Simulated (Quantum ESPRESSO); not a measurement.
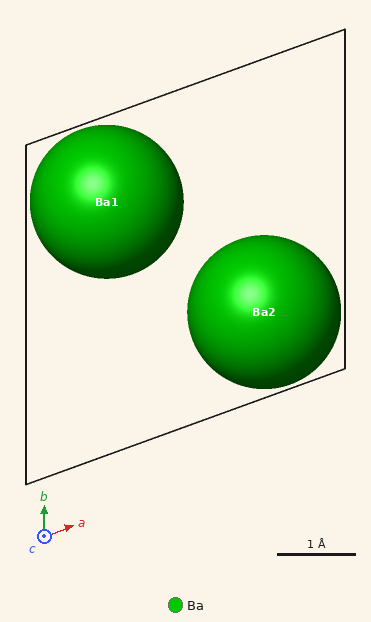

**Figure 1.** The structure as given in the input (spheres-only view of the cell of the calculation, along the c axis; atoms are numbered from 1 in the order of the input). An atom can appear more than once, as a periodic image.

## Run report: Ba, band-structure run (part 1 of 2)

Ba (2 atoms in the cell), computed with Kohn-Sham DFT of a periodic cell, PW86PBE with D3(BJ), SG15 PBE 1.2, spin-polarised (Quantum ESPRESSO 7.5).

The structure derives from a Materials Project entry.

## The input
```
&CONTROL
  calculation = 'scf'
  prefix = 'pwscf'
  outdir = './tmp'
  pseudo_dir = './pseudo'
  tprnfor = .true.
  tstress = .true.
  disk_io = 'low'
/
&SYSTEM
  ibrav = 0
  nat = 2
  ntyp = 2
  ecutwfc = 44
  nbnd = 19
  input_dft = 'pw86pbe'
  occupations = 'smearing'
  smearing = 'mv'
  degauss = 0.00367493
  nspin = 2
  starting_magnetization(1) = 0.05
  starting_magnetization(2) = -0.05
  vdw_corr = 'grimme-d3'
  dftd3_version = 4
/
&ELECTRONS
  conv_thr = 4d-10
  electron_maxstep = 120
  mixing_beta = 0.3
/
ATOMIC_SPECIES
Ba1  137.3270 Ba_ONCV_PBE-1.2.upf
Ba2  137.3270 Ba_ONCV_PBE-1.2.upf
CELL_PARAMETERS angstrom
   3.5917737300   -2.5169042300    0.0000000000
   3.5917737300    2.5169042300    0.0000000000
   0.0000000000    0.0000000000    7.1900451800
ATOMIC_POSITIONS crystal
Ba1    0.2532260300    0.7467739700    0.7500000000
Ba2    0.7467739700    0.2532260300    0.2500000000
K_POINTS automatic
6 6 3 0 0 0
```

## File pp_density.in
```
&INPUTPP
  prefix = 'pwscf'
  outdir = './tmp'
  filplot = 'density.dat'
  plot_num = 0
/
&PLOT
  nfile = 1
  filepp(1) = 'density.dat'
  iflag = 3
  output_format = 6
  fileout = 'density.cube'
/
```

## File pp_potential.in
```
&INPUTPP
  prefix = 'pwscf'
  outdir = './tmp'
  filplot = 'potential.dat'
  plot_num = 11
/
&PLOT
  nfile = 1
  filepp(1) = 'potential.dat'
  iflag = 3
  output_format = 6
  fileout = 'potential.cube'
/
```

## File pp_spin.in
```
&INPUTPP
  prefix = 'pwscf'
  outdir = './tmp'
  filplot = 'spin.dat'
  plot_num = 6
/
&PLOT
  nfile = 1
  filepp(1) = 'spin.dat'
  iflag = 3
  output_format = 6
  fileout = 'spin.cube'
/
```

## File pp_elf.in
```
&INPUTPP
  prefix = 'pwscf'
  outdir = './tmp'
  filplot = 'elf.dat'
  plot_num = 8
/
&PLOT
  nfile = 1
  filepp(1) = 'elf.dat'
  iflag = 3
  output_format = 6
  fileout = 'elf.cube'
/
```

## File bands.in
```
&CONTROL
  calculation = 'bands'
  prefix = 'pwscf'
  outdir = './tmp'
  pseudo_dir = './pseudo'
  disk_io = 'low'
  verbosity = 'high'
/
&SYSTEM
  ibrav = 0
  nat = 2
  ntyp = 2
  ecutwfc = 44
  nbnd = 19
  input_dft = 'pw86pbe'
  occupations = 'smearing'
  smearing = 'mv'
  degauss = 0.00367493
  nspin = 2
  starting_magnetization(1) = 0.05
  starting_magnetization(2) = -0.05
  vdw_corr = 'grimme-d3'
  dftd3_version = 4
/
&ELECTRONS
  conv_thr = 1d-08
  electron_maxstep = 120
  mixing_beta = 0.3
  diago_full_acc = .true.
/
ATOMIC_SPECIES
Ba1  137.3270 Ba_ONCV_PBE-1.2.upf
Ba2  137.3270 Ba_ONCV_PBE-1.2.upf
CELL_PARAMETERS angstrom
   3.5917737300   -2.5169042300    0.0000000000
   3.5917737300    2.5169042300    0.0000000000
   0.0000000000    0.0000000000    7.1900451800
ATOMIC_POSITIONS crystal
Ba1    0.2532260300    0.7467739700    0.7500000000
Ba2    0.7467739700    0.2532260300    0.2500000000
K_POINTS crystal
60
 0.0000000000  0.0000000000  0.0000000000 1
 0.0532513709 -0.0532513709  0.0000000000 1
 0.1065027417 -0.1065027417  0.0000000000 1
 0.1597541126 -0.1597541126  0.0000000000 1
 0.2130054834 -0.2130054834  0.0000000000 1
 0.2662568543 -0.2662568543  0.0000000000 1
 0.3195082251 -0.3195082251  0.0000000000 1
 0.3727595960 -0.3727595960  0.0000000000 1
 0.2795696970 -0.4045696970  0.0000000000 1
 0.1863797980 -0.4363797980  0.0000000000 1
 0.0931898990 -0.4681898990  0.0000000000 1
 0.0000000000 -0.5000000000  0.0000000000 1
 0.0000000000 -0.5000000000 -0.1666666667 1
 0.0000000000 -0.5000000000 -0.3333333333 1
 0.0000000000 -0.5000000000 -0.5000000000 1
 0.0931898990 -0.4681898990 -0.5000000000 1
 0.1863797980 -0.4363797980 -0.5000000000 1
 0.2795696970 -0.4045696970 -0.5000000000 1
 0.3727595960 -0.3727595960 -0.5000000000 1
 0.3195082251 -0.3195082251 -0.5000000000 1
 0.2662568543 -0.2662568543 -0.5000000000 1
 0.2130054834 -0.2130054834 -0.5000000000 1
 0.1597541126 -0.1597541126 -0.5000000000 1
 0.1065027417 -0.1065027417 -0.5000000000 1
 0.0532513709 -0.0532513709 -0.5000000000 1
 0.0000000000  0.0000000000 -0.5000000000 1
 0.0000000000  0.0000000000 -0.3333333333 1
 0.0000000000  0.0000000000 -0.1666666667 1
 0.0000000000  0.0000000000  0.0000000000 1
-0.0625000000 -0.0625000000  0.0000000000 1
-0.1250000000 -0.1250000000  0.0000000000 1
-0.1875000000 -0.1875000000  0.0000000000 1
-0.2500000000 -0.2500000000  0.0000000000 1
-0.3125000000 -0.3125000000  0.0000000000 1
-0.3750000000 -0.3750000000  0.0000000000 1
-0.4375000000 -0.4375000000  0.0000000000 1
-0.5000000000 -0.5000000000  0.0000000000 1
-0.4363797980 -0.5636202020  0.0000000000 1
-0.3727595960 -0.6272404040  0.0000000000 1
-0.3727595960 -0.6272404040 -0.1250000000 1
-0.3727595960 -0.6272404040 -0.2500000000 1
-0.3727595960 -0.6272404040 -0.3750000000 1
-0.3727595960 -0.6272404040 -0.5000000000 1
-0.4151730640 -0.5848269360 -0.5000000000 1
-0.4575865320 -0.5424134680 -0.5000000000 1
-0.5000000000 -0.5000000000 -0.5000000000 1
-0.5000000000 -0.5000000000 -0.3750000000 1
-0.5000000000 -0.5000000000 -0.2500000000 1
-0.5000000000 -0.5000000000 -0.1250000000 1
-0.5000000000 -0.5000000000  0.0000000000 1
 0.0000000000  0.0000000000 -0.5000000000 1
-0.0555555556 -0.0555555556 -0.5000000000 1
-0.1111111111 -0.1111111111 -0.5000000000 1
-0.1666666667 -0.1666666667 -0.5000000000 1
-0.2222222222 -0.2222222222 -0.5000000000 1
-0.2777777778 -0.2777777778 -0.5000000000 1
-0.3333333333 -0.3333333333 -0.5000000000 1
-0.3888888889 -0.3888888889 -0.5000000000 1
-0.4444444444 -0.4444444444 -0.5000000000 1
-0.5000000000 -0.5000000000 -0.5000000000 1
```

Launch command:
```bash
OMP_NUM_THREADS=1 pw.x -in pw.in > pw.out
OMP_NUM_THREADS=1 pp.x -in pp_density.in > pp_density.out
OMP_NUM_THREADS=1 pp.x -in pp_potential.in > pp_potential.out
OMP_NUM_THREADS=1 pp.x -in pp_spin.in > pp_spin.out
OMP_NUM_THREADS=1 pp.x -in pp_elf.in > pp_elf.out
OMP_NUM_THREADS=1 pw.x -in bands.in > bands.out
```

## Output
```
This program is part of the open-source Quantum ESPRESSO suite
     for quantum simulation of materials; please cite
         "P. Giannozzi et al., J. Phys.:Condens. Matter 21 395502 (2009);
         "P. Giannozzi et al., J. Phys.:Condens. Matter 29 465901 (2017);
         "P. Giannozzi et al., J. Chem. Phys. 152 154105 (2020);
          URL
     in publications or presentations arising from this work. More details at

     IMPORTANT: XC functional enforced from input :
     Exchange-correlation= PW86PBE
                           (   1   4  21   4   0   0   0)
     Any further DFT definition will be discarded
     Please, verify this is what you really want

     Message from routine setup:
     using ibrav=0 with symmetry is DISCOURAGED, use correct ibrav instead

     G-vector sticks info
     --------------------
     sticks:   dense  smooth     PW     G-vecs:    dense   smooth      PW
     Sum         913     913    265                34621    34621    5523

     Using Slab Decomposition

     bravais-lattice index     =            0
     lattice parameter (alat)  =       8.2880  a.u.
     unit-cell volume          =     877.2712 (a.u.)^3
     number of atoms/cell      =            2
     number of atomic types    =            2
     number of electrons       =        20.00
     number of Kohn-Sham states=           19
     kinetic-energy cutoff     =      44.0000  Ry
     charge density cutoff     =     176.0000  Ry
     scf convergence threshold =      4.0E-10
     mixing beta               =       0.3000
     number of iterations used =            8  plain     mixing
     Exchange-correlation= PW86PBE
                           (   1   4  21   4   0   0   0)

     celldm(1)=   8.288048  celldm(2)=   0.000000  celldm(3)=   0.000000
     celldm(4)=   0.000000  celldm(5)=   0.000000  celldm(6)=   0.000000

     crystal axes: (cart. coord. in units of alat)
               a(1) = (   0.818947  -0.573870   0.000000 )
               a(2) = (   0.818947   0.573870   0.000000 )
               a(3) = (   0.000000   0.000000   1.639375 )

     reciprocal axes: (cart. coord. in units 2 pi/alat)
               b(1) = (  0.610540 -0.871278  0.000000 )
               b(2) = (  0.610540  0.871278 -0.000000 )
               b(3) = ( -0.000000  0.000000  0.609989 )

     PseudoPot. # 1 for Ba read from file:
     Ba_ONCV_PBE-1.2.upf
     Pseudo is Norm-conserving, Zval = 10.0
     Generated using ONCVPSP code by D. R. Hamann
     Using radial grid of  602 points,  8 beta functions with:
                l(1) =   0
                l(2) =   0
                l(3) =   1
                l(4) =   1
                l(5) =   2
                l(6) =   2
                l(7) =   3
                l(8) =   3

     PseudoPot. # 2 for Ba read from file:
     Ba_ONCV_PBE-1.2.upf
     Pseudo is Norm-conserving, Zval = 10.0
     Generated using ONCVPSP code by D. R. Hamann
     Using radial grid of  602 points,  8 beta functions with:
                l(1) =   0
                l(2) =   0
                l(3) =   1
                l(4) =   1
                l(5) =   2
                l(6) =   2
                l(7) =   3
                l(8) =   3

     atomic species   valence    mass     pseudopotential
     Ba1              10.00   137.32700     Ba( 1.00)
     Ba2              10.00   137.32700     Ba( 1.00)

     Starting magnetic structure
     atomic species   magnetization
     Ba1             0.050
     Ba2            -0.050

      4 Sym. Ops. (no inversion) found ( 2 have fractional translation)

   Cartesian axes

     site n.     atom                  positions (alat units)
         1        Ba1    tau(   1) = (   0.8189466   0.2832322   1.2295311  )
         2        Ba2    tau(   2) = (   0.8189466  -0.2832322   0.4098437  )

     --------------------------------------------
     DFT-D3 Dispersion Correction (3-body terms):
     --------------------------------------------
       Reference C6 values for interpolation:

         atom   Coordination number   C6
         Ba1        0.000         11453.98
         Ba1        0.980          8343.57
         Ba1        1.847          1433.10
         Ba2        0.000         11453.98
         Ba2        0.980          8343.57
         Ba2        1.847          1433.10

       Values used:

         atom   Coordination number  R0_AB[au]  C6      C8
         Ba1        7.526            4.896   1433.10 443516.35
         Ba2        7.526            4.896   1433.10 443516.35

         Molecular C6 ( Ry / a.u.^6 ) =      5732.38

     number of k points=    26  Marzari-Vanderbilt smearing, width (Ry)=  0.0037
                       cart. coord. in units 2pi/alat
        k(    1) = (   0.0000000   0.0000000   0.0000000), wk =   0.0092593
        k(    2) = (   0.0000000   0.0000000   0.2033296), wk =   0.0185185
        k(    3) = (   0.1017567   0.1452130   0.0000000), wk =   0.0370370
        k(    4) = (   0.1017567   0.1452130   0.2033296), wk =   0.0740741
        k(    5) = (   0.2035135   0.2904260   0.0000000), wk =   0.0370370
        k(    6) = (   0.2035135   0.2904260   0.2033296), wk =   0.0740741
        k(    7) = (  -0.3052702  -0.4356389   0.0000000), wk =   0.0185185
        k(    8) = (  -0.3052702  -0.4356389   0.2033296), wk =   0.0370370
        k(    9) = (   0.2035135  -0.0000000   0.0000000), wk =   0.0185185
        k(   10) = (   0.2035135  -0.0000000   0.2033296), wk =   0.0370370
        k(   11) = (   0.3052702   0.1452130   0.0000000), wk =   0.0370370
        k(   12) = (   0.3052702   0.1452130   0.2033296), wk =   0.0740741
        k(   13) = (  -0.2035135  -0.5808519   0.0000000), wk =   0.0370370
        k(   14) = (  -0.2035135  -0.5808519   0.2033296), wk =   0.0740741
        k(   15) = (  -0.1017567  -0.4356389   0.0000000), wk =   0.0370370
        k(   16) = (  -0.1017567  -0.4356389   0.2033296), wk =   0.0740741
        k(   17) = (   0.0000000  -0.2904260   0.0000000), wk =   0.0185185
        k(   18) = (   0.0000000  -0.2904260   0.2033296), wk =   0.0370370
        k(   19) = (   0.4070269  -0.0000000   0.0000000), wk =   0.0185185
        k(   20) = (   0.4070269  -0.0000000   0.2033296), wk =   0.0370370
        k(   21) = (  -0.1017567  -0.7260649   0.0000000), wk =   0.0370370
        k(   22) = (  -0.1017567  -0.7260649   0.2033296), wk =   0.0740741
        k(   23) = (  -0.0000000  -0.5808519   0.0000000), wk =   0.0185185
        k(   24) = (  -0.0000000  -0.5808519   0.2033296), wk =   0.0370370
        k(   25) = (  -0.6105404   0.0000000   0.0000000), wk =   0.0092593
        k(   26) = (  -0.6105404   0.0000000   0.2033296), wk =   0.0185185

     Dense  grid:    34621 G-vectors     FFT dimensions: (  36,  36,  60)

     Generating pointlists ...
     new r_m :   0.4110 (alat units)  3.4064 (a.u.) for type    1
     new r_m :   0.4110 (alat units)  3.4064 (a.u.) for type    2

     Initial potential from superposition of free atoms

     starting charge      19.2164, renormalised to      20.0000
     Starting wfcs are random

     Self-consistent Calculation

     iteration #  1     ecut=    44.00 Ry     beta= 0.30
     Davidson diagonalization with overlap
     ethr =  1.00E-02,  avg # of iterations =  8.9

     Threshold (ethr) on eigenvalues was too large:
     Diagonalizing with lowered threshold

     Davidson diagonalization with overlap
     ethr =  8.11E-04,  avg # of iterations =  1.6

     total energy              =    -103.05139051 Ry
     estimated scf accuracy    <       0.15712008 Ry

     total magnetization       =     0.00 Bohr mag/cell
     absolute magnetization    =     0.13 Bohr mag/cell

     iteration #  2     ecut=    44.00 Ry     beta= 0.30
     Davidson diagonalization with overlap
     ethr =  7.86E-04,  avg # of iterations =  1.1

     total energy              =    -103.03595597 Ry
     estimated scf accuracy    <       0.04805703 Ry

     total magnetization       =     0.00 Bohr mag/cell
     absolute magnetization    =     0.11 Bohr mag/cell

     iteration #  3     ecut=    44.00 Ry     beta= 0.30
     Davidson diagonalization with overlap
     ethr =  2.40E-04,  avg # of iterations =  3.4

     total energy              =    -103.04589404 Ry
     estimated scf accuracy    <       0.00161601 Ry

     total magnetization       =     0.00 Bohr mag/cell
     absolute magnetization    =     0.07 Bohr mag/cell

     iteration #  4     ecut=    44.00 Ry     beta= 0.30
     Davidson diagonalization with overlap
     c_bands:  1 eigenvalues not converged
     c_bands:  1 eigenvalues not converged
     c_bands:  1 eigenvalues not converged
     c_bands:  1 eigenvalues not converged
     c_bands:  1 eigenvalues not converged
     ethr =  8.08E-06,  avg # of iterations = 11.8

     total energy              =    -103.04699765 Ry
     estimated scf accuracy    <       0.00006046 Ry

     total magnetization       =     0.00 Bohr mag/cell
     absolute magnetization    =     0.04 Bohr mag/cell

     iteration #  5     ecut=    44.00 Ry     beta= 0.30
     Davidson diagonalization with overlap
     c_bands:  1 eigenvalues not converged
     c_bands:  1 eigenvalues not converged
     c_bands:  2 eigenvalues not converged
     c_bands:  1 eigenvalues not converged
     c_bands:  1 eigenvalues not converged
     ethr =  3.02E-07,  avg # of iterations =  7.7

     total energy              =    -103.04706658 Ry
     estimated scf accuracy    <       0.00000485 Ry

     total magnetization       =     0.00 Bohr mag/cell
     absolute magnetization    =     0.03 Bohr mag/cell

     iteration #  6     ecut=    44.00 Ry     beta= 0.30
     Davidson diagonalization with overlap
     ethr =  2.43E-08,  avg # of iterations =  4.8

     total energy              =    -103.04707624 Ry
     estimated scf accuracy    <       0.00000186 Ry

     total magnetization       =     0.00 Bohr mag/cell
     absolute magnetization    =     0.03 Bohr mag/cell

     iteration #  7     ecut=    44.00 Ry     beta= 0.30
     Davidson diagonalization with overlap
     ethr =  9.28E-09,  avg # of iterations =  3.8

     total energy              =    -103.04707958 Ry
     estimated scf accuracy    <       0.00000042 Ry

     total magnetization       =     0.01 Bohr mag/cell
     absolute magnetization    =     0.02 Bohr mag/cell

     iteration #  8     ecut=    44.00 Ry     beta= 0.30
     Davidson diagonalization with overlap
     ethr =  2.08E-09,  avg # of iterations =  3.4

     total energy              =    -103.04708077 Ry
     estimated scf accuracy    <       0.00000008 Ry

     total magnetization       =     0.01 Bohr mag/cell
     absolute magnetization    =     0.02 Bohr mag/cell

     iteration #  9     ecut=    44.00 Ry     beta= 0.30
     Davidson diagonalization with overlap
     ethr =  3.77E-10,  avg # of iterations =  4.4

     total energy              =    -103.04708177 Ry
     estimated scf accuracy    <       0.00000002 Ry

     total magnetization       =     0.01 Bohr mag/cell
     absolute magnetization    =     0.01 Bohr mag/cell

     iteration # 10     ecut=    44.00 Ry     beta= 0.30
     Davidson diagonalization with overlap
     c_bands:  1 eigenvalues not converged
     ethr =  8.02E-11,  avg # of iterations =  5.5

     total energy              =    -103.04708240 Ry
     estimated scf accuracy    <       0.00000001 Ry

     total magnetization       =     0.01 Bohr mag/cell
     absolute magnetization    =     0.01 Bohr mag/cell

     iteration # 11     ecut=    44.00 Ry     beta= 0.30
     Davidson diagonalization with overlap
     ethr =  5.15E-11,  avg # of iterations =  3.8

     total energy              =    -103.04708252 Ry
     estimated scf accuracy    <          5.1E-09 Ry

     total magnetization       =     0.01 Bohr mag/cell
     absolute magnetization    =     0.01 Bohr mag/cell

     iteration # 12     ecut=    44.00 Ry     beta= 0.30
     Davidson diagonalization with overlap
     ethr =  2.55E-11,  avg # of iterations =  4.0

     total energy              =    -103.04708205 Ry
     estimated scf accuracy    <          4.6E-09 Ry

     total magnetization       =     0.01 Bohr mag/cell
     absolute magnetization    =     0.01 Bohr mag/cell

     iteration # 13     ecut=    44.00 Ry     beta= 0.30
     Davidson diagonalization with overlap
     ethr =  2.31E-11,  avg # of iterations =  4.5

     total energy              =    -103.04708206 Ry
     estimated scf accuracy    <          2.4E-09 Ry

     total magnetization       =     0.01 Bohr mag/cell
     absolute magnetization    =     0.01 Bohr mag/cell

     iteration # 14     ecut=    44.00 Ry     beta= 0.30
     Davidson diagonalization with overlap
     ethr =  1.21E-11,  avg # of iterations =  5.0

     total energy              =    -103.04708216 Ry
     estimated scf accuracy    <          1.1E-09 Ry

     total magnetization       =     0.00 Bohr mag/cell
     absolute magnetization    =     0.00 Bohr mag/cell

     iteration # 15     ecut=    44.00 Ry     beta= 0.30
     Davidson diagonalization with overlap
     ethr =  5.25E-12,  avg # of iterations =  5.6

     Magnetic moment per site  (integrated on atomic sphere of radius R)
     atom   1 (R=0.411)  charge=  8.8057  magn=  0.0003
     atom   2 (R=0.411)  charge=  8.8056  magn=  0.0003

     End of self-consistent calculation

 ------ SPIN UP ------------

          k = 0.0000 0.0000 0.0000 (  4325 PWs)   bands (ev):

   -23.3831 -23.3459  -8.7882  -8.4977  -8.3763  -8.3762  -8.3759  -8.3668
     2.8601   4.7051   6.2961   6.7078   7.3093   7.3660   7.3735   8.6149
     8.6698   8.7416   9.1897

          k = 0.0000 0.0000 0.2033 (  4319 PWs)   bands (ev):

   -23.3739 -23.3552  -8.6904  -8.4855  -8.4647  -8.4001  -8.3762  -8.3760
     3.3334   4.3297   6.4712   6.5009   7.0058   7.0141   7.8454   8.3185
     8.5794   8.6764   8.8328

          k = 0.1018 0.1452 0.0000 (  4318 PWs)   bands (ev):

   -23.3759 -23.3436  -8.7529  -8.5382  -8.4559  -8.4085  -8.3952  -8.3790
     3.2268   5.0701   6.2485   6.4280   7.0684   7.1142   7.7063   8.3190
     8.4468   8.7061   9.2237

          k = 0.1018 0.1452 0.2033 (  4327 PWs)   bands (ev):

   -23.3679 -23.3517  -8.6902  -8.5447  -8.4899  -8.4244  -8.4049  -8.3817
     3.6579   4.6430   6.2205   6.4892   6.7699   6.8219   8.1740   8.2484
     8.3262   8.8269   9.1088

          k = 0.2035 0.2904 0.0000 (  4326 PWs)   bands (ev):

   -23.3596 -23.3408  -8.6615  -8.6558  -8.6206  -8.4536  -8.4252  -8.3978
     4.1424   5.6668   6.0546   6.0863   6.4598   6.6128   8.2021   8.7541
     8.8978   8.9412   9.0622
```

The PW86PBE+D3(BJ) band structure behind this (2 atoms in its input) took 4.1 min (wall time) on one thread of Intel Xeon Platinum 8581C (Emerald Rapids). The host was shared with other jobs.
